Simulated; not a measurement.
# Run report: SrCd2Ge2, single-point calculation

- system: SrCd2Ge2 (I4/mmm, 5 atoms in the cell)
- method: DFT PBEsol, scalar-relativistic, plane waves, PAW, no spin polarisation

The structure derives from an entry of the Crystallography Open Database. Figures and captions count atoms from 1; the log counts them from 0 in places.

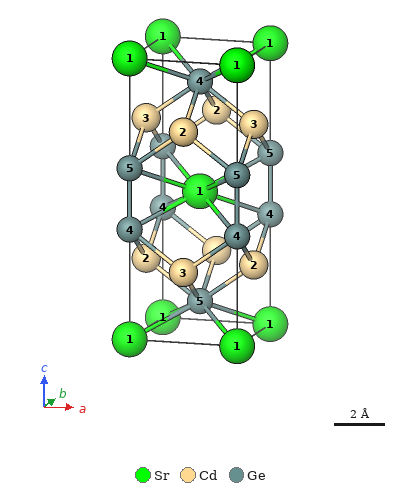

**Figure 1.** The structure as given in the input (ball-and-stick view of the cell 2 times as large as that of the calculation, set on its symmetry axes, seen slightly off an axis; atoms are numbered from 1 in the order of the input).

## Input
```yaml
crystal:
  lattice:
    - [0.0, -4.56, 0.0]
    - [4.56, 0.0, 0.0]
    - [-2.28, 2.28, 5.815]
  atoms:
    - { symbol: Sr, position: [0.0, 0.0, 0.0] }
    - { symbol: Cd, position: [0.75, 0.25, 0.5] }
    - { symbol: Cd, position: [0.25, 0.75, 0.5] }
    - { symbol: Ge, position: [0.391, 0.391, 0.782] }
    - { symbol: Ge, position: [0.609, 0.609, 0.218] }
basis:
  ecutwfc: 420
  fft_grid_basis: typed
kpoints:
  mp_grid: { grid: [8, 8, 8] }
hamiltonian:
  xc: pbesol
  pseudopotentials: { kind: paw }
scf:
  occupations: { method: gaussian, width: 0.05 }
output:
  forces: true
  stress: true
  eigenvalues: true
  bader: true
  write_density: true
  volumetric_format: npy
```

Launched with:
```bash
dft run input.yaml --threads 2 --pin off --max-ram 4096MiB --backend cpu --events-out ev --progress --plain --runs-dir out
```

## What the program printed
```
Engine: dft, aarch64-unknown-linux-gnu
Pseudopotentials: kind: paw
Pseudopotential: Sr, paw, valence charge 10, recommended cutoff 420 eV (normal), Sr.paw
Pseudopotential: Cd, paw, valence charge 20, recommended cutoff 420 eV (normal), Cd.paw
Pseudopotential: Ge, paw, valence charge 14, recommended cutoff 420 eV (normal), Ge.paw
Functional definition: PBEsol
  exchange = pbesol_x
  correlation = pbesol_c
Crystal: 5 atoms, lattice volume = 120.915 Å³
Basis set: ecut = 420 eV, 2379 PW (Γ), exchange–correlation on 64×64×90 points (8 copies of the dense FFT grid, shifted against one another)
Bands: 47, of which v1, the nominal top of the filled ones, is band 39 counted from 1 (38 counted from 0)
Symmetry: 16 space group operations
Space group: I4/mmm (ITA 139), of the structure as read, at distance tolerance 4.9e-5 Å
k-points: 59 of 512
Non-local potential: Sr, projectors of the file, l = 0: 3, l = 1: 2, l = 2: 2
Non-local potential: Cd, projectors of the file, l = 0: 3, l = 1: 2, l = 2: 2, l = 3: 1
Non-local potential: Ge, projectors of the file, l = 0: 2, l = 1: 2, l = 2: 3, l = 3: 1
PAW form: soft (Blöchl's): semilocal exchange-correlation on the pseudo side does not see the compensation charge
PAW frozen core: Sr, regenerated for the run's functional, and the local potential with it (the file was generated under x = pbe(κ = 0.804, μ = 0.2195149727645171), c = pbe(β = 0.06672455060314922))
PAW frozen core: Cd, regenerated for the run's functional, and the local potential with it (the file was generated under x = pbe(κ = 0.804, μ = 0.2195149727645171), c = pbe(β = 0.06672455060314922))
PAW frozen core: Ge, regenerated for the run's functional, and the local potential with it (the file was generated under x = pbe(κ = 0.804, μ = 0.2195149727645171), c = pbe(β = 0.06672455060314922))
PAW one-centre angular grid: Sr, 110 points (default); XC on 64 Gauss nodes
PAW one-centre angular grid: Cd, 590 points (default); XC on 64 Gauss nodes
PAW one-centre angular grid: Ge, 590 points (default); XC on 64 Gauss nodes
Initial density: superposition of atomic densities (neutral atoms: chi_scale 0, normalization atom), corrected by the library's trained network
Initial wavefunctions: pseudopotential atomic-orbital guess
Functional: x = pbesol(κ = 0.804, μ = 0.12345679012345678), c = pbesol(β = 0.046)
SCF iter   1: F=—  HF=-28369.033068 eV  |F-HF|=—  |Δ(HF+E_count)|=         —  Δρ=3.81e-3  dr2=2.51e-2  ethr=1.77e-3  ⟨swp⟩=7.7  Hψ=11305  notcnv=0  defer=20
preconditioner: auto → Kerker (q_TF=auto, 2.536 Å⁻¹)  [metal: Δε(μ)=0.028 eV  Ē_g=16.847 eV  σ=0.050 eV  W_gap=0.29  n_scr=32 (ndim 8)  ℏωp=26.2 eV  f_vac=0.000  D(μ)=1.59/eV (n_scr^D=10)]
SCF iter   2: F=—  HF=-28369.030917 eV  |F-HF|=—  |Δ(HF+E_count)|=   2.15e-3  Δρ=1.81e-3  dr2=8.54e-3  ethr=3.21e-5  ⟨swp⟩=2.2  Hψ=4575  notcnv=0  defer=47
SCF iter   3: F=—  HF=-28369.029072 eV  |F-HF|=—  |Δ(HF+E_count)|=   1.84e-3  Δρ=7.84e-4  dr2=1.72e-3  ethr=1.09e-5  ⟨swp⟩=2.0  Hψ=2873  notcnv=0  defer=47
SCF iter   4: F=—  HF=-28369.028711 eV  |F-HF|=—  |Δ(HF+E_count)|=   3.61e-4  Δρ=2.32e-4  dr2=6.91e-5  ethr=2.20e-6  ⟨swp⟩=2.0  Hψ=4394  notcnv=0  defer=47
SCF iter   5: F=—  HF=-28369.028701 eV  |F-HF|=—  |Δ(HF+E_count)|=   9.90e-6  Δρ=1.17e-4  dr2=1.85e-5  ethr=8.86e-8  ⟨swp⟩=2.0  Hψ=4363  notcnv=0  defer=47
SCF iter   6: F=—  HF=-28369.028702 eV  |F-HF|=—  |Δ(HF+E_count)|=   1.03e-6  Δρ=2.71e-5  dr2=1.54e-6  ethr=2.37e-8  ⟨swp⟩=2.6  Hψ=4108  notcnv=0  defer=47
SCF iter   7: F=—  HF=-28369.028702 eV  |F-HF|=—  |Δ(HF+E_count)|=   9.57e-8  Δρ=9.22e-6  dr2=1.23e-7  ethr=1.97e-9  ⟨swp⟩=2.0  Hψ=3676  notcnv=0  defer=47
SCF iter   8: F=-28369.028702 eV  HF=-28369.028702 eV  |F-HF|=9.91e-9  |Δ(HF+E_count)|=   1.73e-8  Δρ=2.54e-6  dr2=1.77e-8  ethr=1.28e-10  ⟨swp⟩=9.3  Hψ=10928  notcnv=0
SCF 1 converged in 8 iterations: F = -28369.028702 eV  dr2 = 1.77e-8
  greatest PAW one-centre occupation: 1.000 electrons in one spin orbital (limit 2), on the Cd atom at site 2 (counted from 0), in its partial waves of l = 0
```

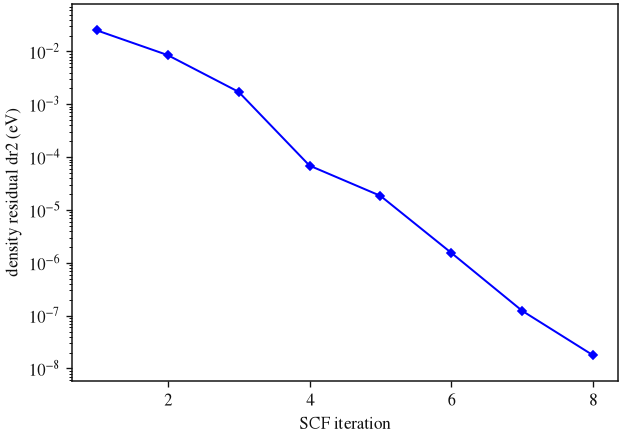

**Figure 2.** Convergence of the self-consistent field: density residual dr2 against the SCF iteration. The residual falls at every step.

```
SCF converged after 8 iterations
Free energy (F): -28369.028702 eV
Harris-Foulkes:  -28369.028702 eV  (|F-HF|=9.91e-9)
Internal energy: -28369.026591 eV  (E = F + TS)
E sigma→0 (E₀):  -28369.027647 eV
Entropy (-TS):   -0.002111 eV (-0.422 meV/atom)
Fermi energy:    10.983666 eV
--- Per-component energies (eV) ---
  E_band       = -1234.107005
  E_kinetic    = 1476.123900
  E_local      = -12859.794817  (includes V_loc(G=0)·N_el)
  E_nonlocal   = 1110.694619
  E_hartree    = 5755.805076
  E_xc         = -673.388691
  E_vxc        = -734.186774  (∫ρ·V_xc dr)
  E_paw        = -14625.098276  (= ΣΔE_a)
  E_vpaw       = -1738.564051  (= ΣTr[D̂ρ^β])
  E_aug_tail   = 0.000600  (compensation charges beyond the density's cutoff)
  E_ewald      = -8556.023141
  E_core_change = 2.654139  (= ΣΔE_core)
  E_smearing   = -0.002111  (= −TS)
  E_closure    = -0.000000  (closes the sum)
  Σ components = -28369.028702   (vs F -28369.028702, Δ=0.00e0)
--- Forces (eV/Å), atoms counted from 1 ---
  atom   1  Sr    -0.00000000     0.00000000     0.00000000
  atom   2  Cd     0.00000000     0.00000000     0.00000000
  atom   3  Cd     0.00000000    -0.00000000     0.00000000
  atom   4  Ge     0.00000000     0.00000000    -0.06384828
  atom   5  Ge     0.00000000     0.00000000     0.06384828
  max |Σ_I F_I| component: 2.76e-30 eV/Å
--- Stress (GPa, compression-positive) ---
       -2.130367       0.000000       0.000000
        0.000000      -2.130367       0.000000
        0.000000       0.000000      -1.650236
  P = ⅓ Tr σ = -1.9703 GPa (-19.703 kbar)
--- Band table (eV; the first three rows and the last of 59) ---
  k-point 0: bands = ["-91.9655", "-91.9644", "-53.0603", "-53.0603", "-53.0486", "-53.0486", "-53.0303", "-53.0284", "-24.8825", "-13.6281", "-13.5529", "-13.5529", "-13.4843", "-13.4843", "-13.4811", "-13.4783", "-13.4731", "-13.4690", "-13.4480", "-6.9607", "-6.8864", "-6.8864", "0.3154", "1.1066", "1.5084", "1.7211", "1.7850", "1.7850", "2.1544", "2.1544", "2.2507", "2.3035", "2.6043", "4.2463", "5.6387", "9.2898", "9.2898", "10.5157", "10.5157", "11.2789", "11.4535", "12.1545", "12.8700", "14.4324", "14.8445", "15.9092", "15.9092"]
  k-point 1: bands = ["-91.9655", "-91.9644", "-53.0603", "-53.0603", "-53.0486", "-53.0486", "-53.0303", "-53.0284", "-24.8825", "-13.6281", "-13.5530", "-13.5530", "-13.4843", "-13.4843", "-13.4812", "-13.4782", "-13.4730", "-13.4691", "-13.4480", "-6.9620", "-6.8864", "-6.8864", "0.3578", "1.1180", "1.5085", "1.7277", "1.7843", "1.7843", "2.1541", "2.1541", "2.2487", "2.3035", "2.6043", "3.8234", "6.1711", "9.1927", "9.1927", "10.7224", "10.7224", "10.9202", "11.8890", "11.9530", "13.0453", "14.4297", "14.5931", "15.3338", "15.7085"]
  k-point 2: bands = ["-91.9655", "-91.9644", "-53.0603", "-53.0603", "-53.0486", "-53.0486", "-53.0303", "-53.0284", "-24.8825", "-13.6281", "-13.5532", "-13.5532", "-13.4841", "-13.4841", "-13.4814", "-13.4780", "-13.4728", "-13.4693", "-13.4479", "-6.9649", "-6.8862", "-6.8862", "0.4614", "1.1664", "1.5087", "1.7539", "1.7826", "1.7826", "2.1532", "2.1532", "2.2440", "2.3035", "2.6043", "3.1504", "7.1757", "9.0243", "9.0243", "10.6191", "11.1982", "11.1982", "11.5067", "12.5340", "12.6728", "14.1863", "14.4232", "15.2907", "15.2907"]
  k-point 58: bands = ["-91.9650", "-91.9650", "-53.0613", "-53.0613", "-53.0477", "-53.0477", "-53.0293", "-53.0293", "-24.8782", "-13.6274", "-13.5539", "-13.5539", "-13.4845", "-13.4845", "-13.4793", "-13.4783", "-13.4711", "-13.4702", "-13.4468", "-6.9463", "-6.9463", "-6.9441", "0.7608", "1.3239", "1.6897", "1.6897", "2.0116", "2.0116", "2.2155", "2.2158", "2.2357", "2.2357", "2.6039", "4.1587", "6.5670", "6.5670", "7.6619", "8.6239", "8.6239", "10.4166", "13.5835", "13.5835", "13.9251", "14.5027", "15.5485", "15.7898", "15.9751"]
--- Bader charges: 5 sites ---
  site symbol  charge [e]  shift [e]
     0     Sr      1.3396     0.0000
     1     Cd     -0.0170     0.0000
     2     Cd     -0.0170     0.0000
     3     Ge     -0.6528     0.0000
     4     Ge     -0.6528     0.0000
  estimated error of the sums over rays = 6.9e-4 e
```

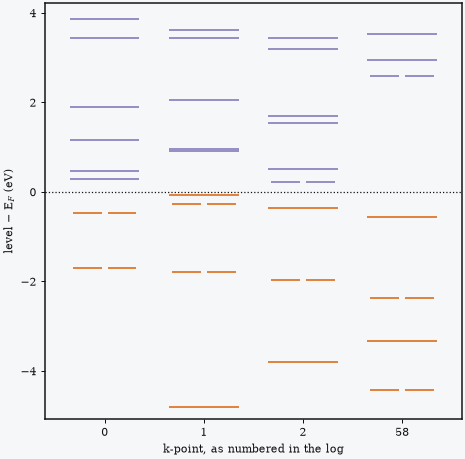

**Figure 3.** Kohn–Sham levels near the Fermi level (dotted) at the few k-points that the log prints; levels within 0.02 eV of each other stand side by side. The system is metallic on the full mesh.

## Results in brief

| quantity | value |
| --- | --- |
| outcome | converged |
| space group (tolerance 0.01 Å) | I4/mmm (139) |
| electrons treated | 78 |
| free energy | −28369.0287 eV |
| Fermi energy | 10.984 eV |
| gap on the k-point mesh | none (metallic) |
| pressure | −1.97 GPa |
| largest force (length of the vector) | 0.064 eV/Å |
| hardware | 2 threads of Arm Neoverse N1, 98 GiB of memory available, shared host |
| wall time | 41 s (CPU time 80 s) |
| peak memory | 0.54 GiB |
